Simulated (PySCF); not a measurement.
# UB2PLYP/STO-3G run of CH2I (SMILES [CH2]I)

Aim: the vertical doublet–quartet gap of CH2I at UB2PLYP/STO-3G, from 2 runs. The job is set up through a Python script.

The results are computed with PySCF 2.14.0.

6 further runs of the same task are left out: 6 set aside as unsound or not needed.

## Step 1: The system as given

CH2I: 4 atoms, total charge 0, spin state doublet. SMILES: `[CH2]I`. The shape is that of a PBE0-D4/def2-TZVP optimisation.

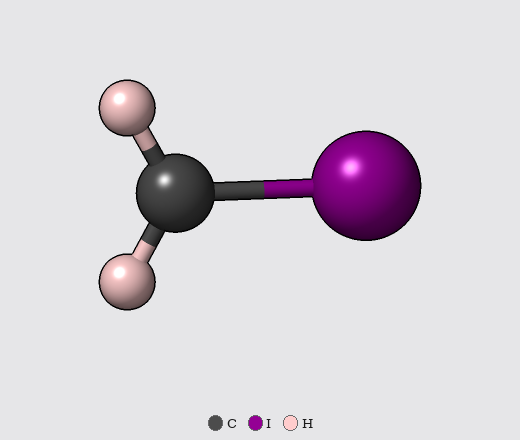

Viewed from a chosen angle; carbon dark grey, iodine purple, hydrogen pink.

## Step 2: The energy at UB2PLYP/STO-3G

job.py reads:

```python
from pyscf import gto, dft, mp

mol = gto.M(
    atom='''
C   -0.070900  -0.169000  -0.184000
I    0.615100   1.076500   1.262900
H   -0.769400   0.220900  -0.907400
H    0.280600  -1.188700  -0.191800
''',
    charge=0,
    verbose=3,
    max_memory=1860,
    basis='sto-3g',
    spin=1,
)

mf = dft.UKS(mol)
mf.xc = '0.53*HF + 0.47*B88, 0.73*LYP'
mf.conv_tol = 1e-10
mf.grids.level = 5
mf.kernel()
if not mf.converged:
    mf = mf.newton().run(mf.mo_coeff, mf.mo_occ)

pt = mp.MP2(mf, frozen=19).run()
etot = mf.e_tot + 0.27 * pt.e_corr
print('PT2 part  %.8f' % (0.27 * pt.e_corr))
print('E = %.10f Eh' % etot)
```

Command:

```
$ OMP_NUM_THREADS=1 python job.py
```

Standard output:

```text
WARN: HOMO -0.257714687239112 >= LUMO -0.257714687239132

converged SCF energy = -6891.00600972446  <S^2> = 0.75910245  2S+1 = 2.0090818
E(UMP2) = -6891.06708583631  E_corr = -0.0610761118456707
E(SCS-UMP2) = -6891.07320575434  E_corr = -0.0671960298774832
PT2 part  -0.01649055
E = -6891.0225002747 Eh
```

It took 8.7 s on 1 thread of Arm Neoverse V2, shared host; peak memory 0.26 GiB.

## Step 3: The quartet, same level

job.py reads:

```python
from pyscf import gto, dft, mp

mol = gto.Mole()
mol.atom = [
    ('C', (-0.070900, -0.169000, -0.184000)),
    ('I', (0.615100, 1.076500, 1.262900)),
    ('H', (-0.769400, 0.220900, -0.907400)),
    ('H', (0.280600, -1.188700, -0.191800)),
]
mol.basis = 'sto-3g'
mol.spin = 3
mol.verbose = 4
mol.max_memory = 1860
mol.build()

mf = dft.UKS(mol)
mf.xc = '0.53*HF + 0.47*B88, 0.73*LYP'
mf.grids.level = 5
mf.conv_tol = 1e-10
mf.kernel()
if not mf.converged:
    mf = mf.newton().run(mf.mo_coeff, mf.mo_occ)

pt = mp.MP2(mf, frozen=19).run()
energy = mf.e_tot + 0.27 * pt.e_corr
print('PT2 part  %.8f' % (0.27 * pt.e_corr))
print('E(%s) = %.9f' % ('B2PLYP', energy))
```

Command:

```
$ OMP_NUM_THREADS=1 python job.py
```

Standard output:

```text
PySCF version 2.14.0

[INPUT] num. atoms = 4
[INPUT] num. electrons = 61
[INPUT] charge = 0
[INPUT] spin (= nelec alpha-beta = 2S) = 3
[INPUT] symmetry False subgroup None
[INPUT] Mole.unit = angstrom
[INPUT] Symbol           X                Y                Z      unit          X                Y                Z       unit  Magmom
[INPUT]  1 C     -0.070900000000  -0.169000000000  -0.184000000000 AA   -0.133981582232  -0.319363715051  -0.347709606920 Bohr   0.0
[INPUT]  2 I      0.615100000000   1.076500000000   1.262900000000 AA    1.162370539220   2.034290173094   2.386535122713 Bohr   0.0
[INPUT]  3 H     -0.769400000000   0.220900000000  -0.907400000000 AA   -1.453955280240   0.417440500916  -1.714737485430 Bohr   0.0
[INPUT]  4 H      0.280600000000  -1.188700000000  -0.191800000000 AA    0.530257150553  -2.246317444270  -0.362449470692 Bohr   0.0

nuclear repulsion = 109.7949237175
number of shells = 16
number of NR pGTOs = 102
number of NR cGTOs = 34
basis = sto-3g
ecp = {}

******** <class 'pyscf.dft.uks.UKS'> ********
method = UKS
initial guess = minao
damping factor = 0
level_shift factor = 0
DIIS = <class 'pyscf.scf.diis.CDIIS'>
diis_start_cycle = 1
diis_space = 8
diis_damp = 0
SCF conv_tol = 1e-10
SCF conv_tol_grad = None
SCF max_cycles = 50
direct_scf = True
direct_scf_tol = 1e-13
number electrons alpha = 32  beta = 29
XC library pyscf.dft.libxc version 7.0.0
    S. Lehtola, C. Steigemann, M. J.T. Oliveira, and M. A.L. Marques.,  SoftwareX 7, 1–5 (2018)
XC functionals = 0.53*HF + 0.47*B88, 0.73*LYP
    A. D. Becke.,  Phys. Rev. A 38, 3098 (1988)
    C. Lee, W. Yang, and R. G. Parr.,  Phys. Rev. B 37, 785 (1988)
    B. Miehlich, A. Savin, H. Stoll, and H. Preuss.,  Chem. Phys. Lett. 157, 200 (1989)
radial grids:
    Treutler-Ahlrichs [JCP 102, 346 (1995); DOI:10.1063/1.469408] (M4) radial grids

becke partition: Becke, JCP 88, 2547 (1988); DOI:10.1063/1.454033
pruning grids: <function nwchem_prune>
grids dens level: 5
symmetrized grids: False
atomic radii adjust function: <function treutler_atomic_radii_adjust>
small_rho_cutoff = 0
Set gradient conv threshold to 1e-05
tot grids = 136880
init E= -6869.19835226764
[... the frontier-level lines of each cycle are left out ...]


cycle= 1 E= -6890.65515903955  delta_E= -21.5  |g|= 0.205  |ddm|= 2.54


cycle= 2 E= -6890.73719839684  delta_E= -0.082  |g|= 0.0529  |ddm|= 0.672


cycle= 3 E= -6890.742941301  delta_E= -0.00574  |g|= 0.0203  |ddm|= 0.166


cycle= 4 E= -6890.74413101941  delta_E= -0.00119  |g|= 0.00653  |ddm|= 0.0933


cycle= 5 E= -6890.7442203848  delta_E= -8.94e-05  |g|= 0.00233  |ddm|= 0.0269


cycle= 6 E= -6890.74423081152  delta_E= -1.04e-05  |g|= 0.000457  |ddm|= 0.0109


cycle= 7 E= -6890.74423120612  delta_E= -3.95e-07  |g|= 6.47e-05  |ddm|= 0.0025


cycle= 8 E= -6890.74423121636  delta_E= -1.02e-08  |g|= 6.86e-06  |ddm|= 0.00035


cycle= 9 E= -6890.74423121648  delta_E= -1.15e-10  |g|= 1.32e-06  |ddm|= 3.4e-05


cycle= 10 E= -6890.74423121649  delta_E= -1.18e-11  |g|= 1.76e-07  |ddm|= 9.09e-06


Extra cycle  E= -6890.74423121648  delta_E= 6.37e-12  |g|= 6.61e-08  |ddm|= 5.69e-07
converged SCF energy = -6890.74423121648  <S^2> = 3.7543615  2S+1 = 4.0021802

******** <class 'pyscf.mp.ump2.UMP2'> ********
nocc = (np.int64(13), np.int64(10)), nmo = (15, 15)
frozen orbitals 19
E(UMP2) = -6890.78078717501  E_corr = -0.0365559585260878
E(SCS-UMP2) = -6890.78458587454  E_corr = -0.0403546580534053
E_corr(same-spin) = -0.0040528755898847
E_corr(oppo-spin) = -0.0325030829362031
PT2 part  -0.00987011
E(B2PLYP) = -6890.754101325
```

Wall time 6.6 s (1 thread of Arm Neoverse V2, shared host); peak memory 0.27 GiB.

## Step 4: What came out

At UB2PLYP/STO-3G, 19 core orbitals frozen:

| quantity | value |
| --- | --- |
| doublet: total energy | -6891.02250 Eh |
| doublet: dipole moment (SCF part) | 1.08 D |
| doublet: HOMO energy (SCF part's orbitals) (highest over α and β) | -5.05 eV |
| doublet: LUMO energy (SCF part's orbitals) (lowest over α and β) | 3.93 eV |
| doublet: ⟨S²⟩ | 0.759 |
| quartet: total energy | -6890.75410 Eh |
| quartet: dipole moment (SCF part) | 1.45 D |
| quartet: HOMO energy (SCF part's orbitals) (highest over α and β) | 0.91 eV |
| quartet: ⟨S²⟩ | 3.754 |
| vertical energy of the quartet above the doublet | 7.304 eV |

In words: At this shape the quartet lies 7.30 eV (705 kJ/mol) above the doublet. In a minimal basis such a difference can be off by several eV, whatever the method. Mulliken charges (doublet) run from -0.25 on C1 to +0.09 on H3; they depend strongly on the basis. Relativity is left out (doublet) although the molecule holds a heavy atom. Relativity is left out (quartet) although the molecule holds a heavy atom.
